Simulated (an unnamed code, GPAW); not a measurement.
# Energy-loss spectra of GeS2 (model structure) at finite momentum

What would EELS show for GeS2 (model structure) at finite q? The cell was made here by substitution or stacking, whether or not such a phase is known. The cell is first relaxed with the unnamed code.

Main program and level: GPAW 26.7.0; DFT, PBE, plane-wave PAW (GPAW data sets), scalar-relativistic, RPA, finite momentum transfer.

**1. The starting structure**

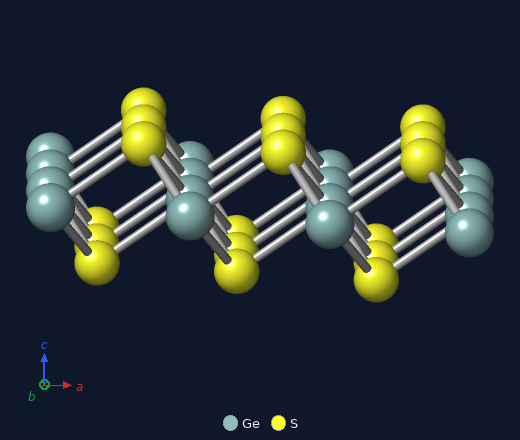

The starting structure, seen nearly edge on (germanium teal, sulfur yellow). 3×3×1 cells are drawn. Some periodic images of atoms are drawn too.

The cell holds 3 atoms: 1 Ge and 2 S. Its edges and angles: a = 3.496 Å, b = 3.496 Å, c = 29.358 Å, α = 90.0°, β = 90.0°, γ = 120.0°. All Sn replaced by Ge in a single layer of SnS2. Vacuum lies along c. The height across the vacuum is the one that the program set for its solve, not the one typed.

**2. Relaxation**

Spectra hang on bond lengths, so the cell is first brought to its minimum.

This step: DFT, PBE, plane-wave PAW, default files, scalar-relativistic, relaxation (unnamed code).

Contents of input.yaml:

```yaml
crystal:
  lattice:
    - [3.495740919, 0.0, 0.0]
    - [-1.7478704595, 3.0274004409, 0.0]
    - [0.0, 0.0, 18.92206428]
  atoms:
    - { symbol: Ge, position: [0.0, 0.0, 0.5] }
    - { symbol: S, position: [0.6666666667, 0.3333333333, 0.57342993] }
    - { symbol: S, position: [0.3333333333, 0.6666666667, 0.42657007] }
  periodic: [true, true, false]
kpoints:
  mp_grid: { grid: [7, 7, 1] }
scf:
  occupations: { method: fermi_dirac, width: 0.05 }
hamiltonian:
  xc: pbe
output:
  forces: true
  stress: true
relax:
  f_tol: 0.02
  max_steps: 50
  cell: {}
```

The run is started by

```sh
$ dft run input.yaml --threads 1 --pin off --max-ram 4096MiB --backend cpu --events-out ev --progress --plain --runs-dir out
```

Numbers of over 12 decimals in the logs are rounded to 6 here.

The program printed:

```text
[...]
F+E_penalty+E_count = -6099.70483917 eV   max|allowed force component| = 5.801e-3 eV/Å   (the final SCF, on the basis selected at the relaxed cell)
  cell:  # Å, volume = 302.1016 Å³
    - [3.447066, 0.0, 0]
    - [-1.723533, 2.985247, 0]
    - [0, 0, 29.357783]
  atoms:
    - { symbol: Ge, position: [0, 0.0, 0.322267] }
    - { symbol: S, position: [0.666667, 0.333333, 0.369814] }
    - { symbol: S, position: [0.333333, 0.666667, 0.274719] }
[key lines of the parts left out:]
SCF converged after 7 iterations
Free energy (F): -6099.704839 eV
Fermi energy:    -6.034277 eV
P = ½ c Tr σ = -0.0282 N/m
```

Wall time 11 s (1 thread of Arm Neoverse V2, shared host); peak memory 0.44 GiB.

With the open boundary the program solves in a cell lengthened to 29.4 Å along the normal; volumes below are of that cell.

Step by step:

```
step  energy less that of the first step (eV)  largest force component (eV/Å)  volume (Å³)
   1                                   0.0000                          0.0723       310.69
   2                                  -0.0118                          0.1791       302.89
   3                                  -0.0024                          0.3843       299.76
   4                                  -0.0145                          0.0058       302.10
  5*                                  -0.0143                          0.0058       302.10
```

Relaxation steps marked * repeat the geometry before them on a plane-wave basis chosen anew for their cell, so energy and pressure can jump there. Relaxation step 3 was tried and not accepted.

Forces are held to the 12 operations that the run works with; a distortion that breaks them can't arise in this run.

```
cell as run  before  after  change
      a (Å)   3.496  3.447  -1.4 %
      b (Å)   3.496  3.447  -1.4 %
```

Final coordinates:

```cif
data_structure
_symmetry_space_group_name_H-M 'P 1'
_symmetry_Int_Tables_number 1
_cell_length_a 3.4471
_cell_length_b 3.4471
_cell_length_c 29.3578
_cell_angle_alpha 90.000
_cell_angle_beta 90.000
_cell_angle_gamma 120.000
_cell_volume 302.10
loop_
_atom_site_label
_atom_site_type_symbol
_atom_site_fract_x
_atom_site_fract_y
_atom_site_fract_z
_atom_site_occupancy
Ge1 Ge 0.00000 0.00000 0.32227 1
S2 S 0.66667 0.33333 0.36981 1
S3 S 0.33333 0.66667 0.27472 1
```

The relaxation ends with a largest force component of 0.0058 eV/Å.

**3. Ground state**

The self-consistent density comes first; it also tells whether there is a gap, which decides the occupations and the need for a Drude term.

This step: DFT, PBE, plane-wave PAW (GPAW data sets), scalar-relativistic, ground state (GPAW 26.7.0).

The cell differs from the one that the last finished run ended in (c 29.358 → 18.922 Å).

Contents of gs.py:

```python
from ase import Atoms
from ase.dft.bandgap import bandgap
from gpaw import GPAW, PW, FermiDirac

atoms = Atoms(['Ge', 'S', 'S'],
              cell=[[3.447065999349, 0.000000000029, 0.000000000000],
                    [-1.723532999699, 2.985246723943, 0.000000000000],
                    [0.000000000000, 0.000000000000, 18.922064280000]],
              scaled_positions=[[1.000000000000, 1.000000000000, 0.500000000000],
                                [0.666666666667, 0.333333333333, 0.573769893500],
                                [0.333333333333, 0.666666666667, 0.426230106500]],
              pbc=[True, True, False])
atoms.calc = GPAW(mode=PW(450), xc='PBE', kpts={'size': (8, 8, 1), 'gamma': True},
                  occupations=FermiDirac(0.05), maxiter=150, txt='gs.txt')
print('energy (eV)', atoms.get_potential_energy())
print('Fermi level (eV)', atoms.calc.get_fermi_level())
print('valence electrons', atoms.calc.get_number_of_electrons())
print('gap (eV)', bandgap(atoms.calc, output=None)[0])
print('direct gap (eV)', bandgap(atoms.calc, direct=True, output=None)[0])
atoms.calc.write('gs.gpw')
```

The run is started by

```sh
$ OMP_NUM_THREADS=1 python gs.py
```

The program printed:

```text
__  _  _
 | _ |_)|_||  |
 |__||  | ||/\| - 26.7.0

Versions:
  Python: 3.12.14
  ASE:    3.29.0
  Numpy:  2.5.5
  Scipy:  1.18.1
  Libxc:  7.0.0

Input parameters:
  mode=PW(ecut=450.000000),
  kpts=MonkhorstPack(size=(8, 8, 1), gamma=True),
  maxiter=150,
  occupations=Occupations(name='fermi-dirac', width=0.05, fixmagmom=False),
  xc=XC(name='PBE')

Diagonalizing LCAO Hamiltonian
Converting LCAO to pw mode

[...]
|         10 |         1.886 |     0.000 |
|         11 |         1.886 |     0.000 |

Gap: 0.737 eV
Transition (v -> c):
  (s=0, k=1, n=7, [0.12, 0.00, 0.00]) -> (s=0, k=9, n=8, [0.50, 0.50, 0.00])
Direct/indirect transitions are different
Direct gap: 1.160 eV
Transition at: (s=0, k=9, n=7, [0.50, 0.50, 0.00])
vacuum-level: 3.491  # V

--- standard output ---
energy (eV) -13.324785
Fermi level (eV) -2.596519
valence electrons 16.0
gap (eV) 0.737063
direct gap (eV) 1.159883
[key lines of the parts left out:]
Converged in 10 steps
Free energy:     -13.324822
dipole moment: (16.769560, -9.681786, 0.000591)  # |e|*Ang
```

Read-outs, printed or worked out from the files:

```
energy                 : -13.32 eV
Fermi energy           : -2.597 eV
gap on the k-mesh      : 0.7371 eV
direct gap on the mesh : 1.160 eV
electrons              : 16
```

There is a gap, 0.74 eV on this mesh (points off the mesh can give less).

**4. Bands for the response**

At the fixed density, many empty bands are solved on the mesh of the response, since the spectrum sums over them.

This step: DFT, PBE, plane-wave PAW (GPAW data sets), scalar-relativistic, bands at fixed density (GPAW 26.7.0).

Contents of nscf.py:

```python
from ase.dft.bandgap import bandgap
from gpaw import GPAW, FermiDirac

calc = GPAW('gs.gpw').fixed_density(kpts={'size': (24, 24, 1), 'gamma': True}, nbands=49, convergence={'bands': 43},
                                    occupations=FermiDirac(0.001), txt='nscf.txt')
print('gap (eV)', bandgap(calc, output=None)[0])
print('direct gap (eV)', bandgap(calc, direct=True, output=None)[0])
print('top band over the Fermi level (eV)', min(calc.get_eigenvalues(kpt=k)[42] for k in range(len(calc.get_ibz_k_points()))) - calc.get_fermi_level())
calc.write('full.gpw', mode='all')
```

The run is started by

```sh
$ OMP_NUM_THREADS=1 python nscf.py
```

The program printed:

```text
Diagonalizing LCAO Hamiltonian
Converting LCAO to pw mode
convergence criteria:
- Maximum integral of absolute [eigenst]ate change: 4e-08 eV^2 / valence electron
maximum number of iterations: 150

SCF iterations
|iter     |      energy | eigst |  dens |
|iter:   1||             | +3.63 |       |
|iter:   2||             | +2.27 |       |
|iter:   3||             | +1.26 |       |
[...]
|iter:  15||             | -6.78 |       |
|iter:  16||             | -7.19 |       |
|iter:  17||             | -7.53c|       |
SCF steps: 17
  __  _  _
 | _ |_)|_||  |
 |__||  | ||/\| - 26.7.0

Versions:
  Python: 3.12.14
  ASE:    3.29.0
  Numpy:  2.5.5
  Scipy:  1.18.1
  Libxc:  7.0.0

Input parameters:
  mode=PW(ecut=450.000000),
  convergence={'bands': 43},
  gpts=array([18, 18, 96]),
  kpts=MonkhorstPack(size=(24, 24, 1), gamma=True),
  maxiter=150,
  nbands=49,
  occupations=Occupations(name='fermi-dirac', width=0.001, fixmagmom=False),
  parallel={},
  xc=XC(name='PBE')

--- standard output ---
gap (eV) 0.737063
direct gap (eV) 1.159883
top band over the Fermi level (eV) 19.058907
```

**5. Loss at finite momentum**

The inverse dielectric function at finite momentum is what electrons and inelastic X-rays measure.

This step: DFT, PBE, plane-wave PAW (GPAW data sets), scalar-relativistic, RPA, finite momentum transfer (GPAW 26.7.0).

Contents of eels.py:

```python
import numpy as np
from gpaw.response.df import DielectricFunction

df = DielectricFunction('full.gpw', frequencies={'type': 'nonlinear', 'domega0': 0.03, 'omega2': 8},
                        ecut=30,
                        eta=0.1,
                        nbands=43,
                        truncation='2D',
                        txt='df.txt')
for i, q_c in enumerate([[0.0833333333, 0.0000000000, 0.0000000000], [0.1666666667, 0.0000000000, 0.0000000000], [0.3333333333, 0.0000000000, 0.0000000000], [0.5000000000, 0.0000000000, 0.0000000000], [0.7500000000, 0.0000000000, 0.0000000000], [1.0000000000, 0.0000000000, 0.0000000000]]):
    df.get_eels_spectrum(xc='RPA', q_c=np.array(q_c), filename=f'eels_{i}.csv')
```

The run is started by

```sh
$ OMP_NUM_THREADS=1 python eels.py
```

The program printed:

```text
Using integrator: PointIntegrator
NonLinearFrequencyDescriptor(from 0.000 to 37.258 eV, 425 points)
Nonperiodic BCs:  [False False  True]
Using integrator: PointIntegrator
NonLinearFrequencyDescriptor(from 0.000 to 37.258 eV, 425 points)
Nonperiodic BCs:  [False False  True]

Calculating chi0 body with:
    Ground state adapter containing:
    Number of spins: 1
    Number of kpoints: 576
    Number of irreducible kpoints: 61
    Number of completely occupied states: 8
    Number of partially occupied states: 8

    Linear response parametrization:
    q_c: [0.0833333333, 0.0, 0.0]
    Number of frequency points: 425
    Planewave cutoff: 30.0
    Number of bands: 43
    Number of planewaves: 83
    Broadening (eta): 0.1

Integrating chi0 body.

Symmetries of q_c:
    Direct symmetries (Uq -> q): 2
    Indirect symmetries (TUq -> q): 0
In total 2 allowed symmetries.

300 groups of equivalent kpoints. 47.916667% reduction.

Integral kind: spectral function
```

Read-outs, printed or worked out from the files:

```
centre of weight of the strongest loss peak in the window : 11.90 eV
```

The loss function −Im 1/ε(q,E) has structure finer than the step of the table below, so its rows give means over 2 eV, whole bins alone (the curve runs from 0 to 19.0 eV). Peaks (eV: height): q = 0.18 Å⁻¹ 8.5: 0.957, 12.0: 1.25; q = 0.35 Å⁻¹ 8.6: 0.478, 16.2: 0.831; q = 0.70 Å⁻¹ 9.5: 0.213; q = 1.05 Å⁻¹ 3.8: 0.0458, 8.6: 0.129, 11.5: 0.149; q = 1.58 Å⁻¹ 14.7: 0.124.

The momentum lies along (0.87, 0.50, 0.00); shown as far as the bands summed reach, 19 eV; for a sheet the height is as the program scales it. The loss function −Im 1/ε(q,E) by energy loss; means over each step:

```
energy loss (eV)  q = 0.18 Å⁻¹  q = 0.35 Å⁻¹  q = 0.70 Å⁻¹  q = 1.05 Å⁻¹  q = 1.58 Å⁻¹
               2        0.0287        0.0149        0.0106       0.00846       0.00486
               4         0.111        0.0471        0.0265        0.0214        0.0154
               6         0.223        0.0803        0.0434        0.0362        0.0277
               8         0.651         0.292         0.146         0.108        0.0635
              10         0.844         0.389         0.188         0.105        0.0705
              12          1.11         0.517         0.184         0.129         0.103
              14         0.850         0.618         0.248         0.153         0.112
              16         0.677         0.757         0.328         0.168         0.103
```

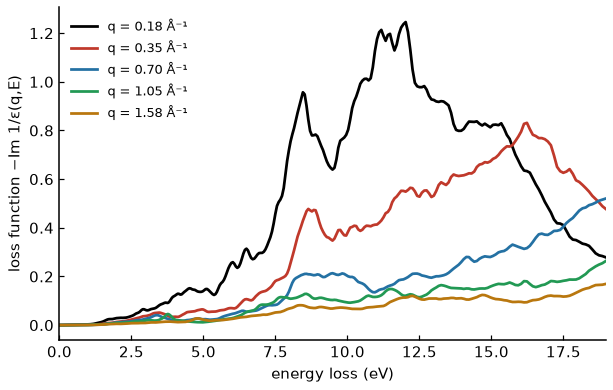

Loss function −Im 1/ε(q,E), plotted against energy loss.

**6. Summary of results**

```
centre of weight of the strongest loss peak in the window (loss at finite momentum, q = 0.17 per Å) : 11.9 eV
```

At q = 0.18 Å⁻¹ the loss function has distinct maxima near 8.5 eV, 11.2 eV and 12.0 eV. Heights and fine structure depend on the k-mesh and the broadening typed. The window ends at 19 eV, and stronger loss can lie above it. Excitons are missing, and the PBE gap sets the onset of loss too low as a rule.

[Machine, clock and banner lines and Python warnings are left out of the logs.]

[Logs are printed without paths, hosts, clocks, repeated set-up lines and the standing remarks that a program may print on its own settings, such as how far it seeks lower states.]

[Hosts, paths, dates, database ids (printed as entryN), source tags and the programs' standing remarks are cut or masked in the printed files.]
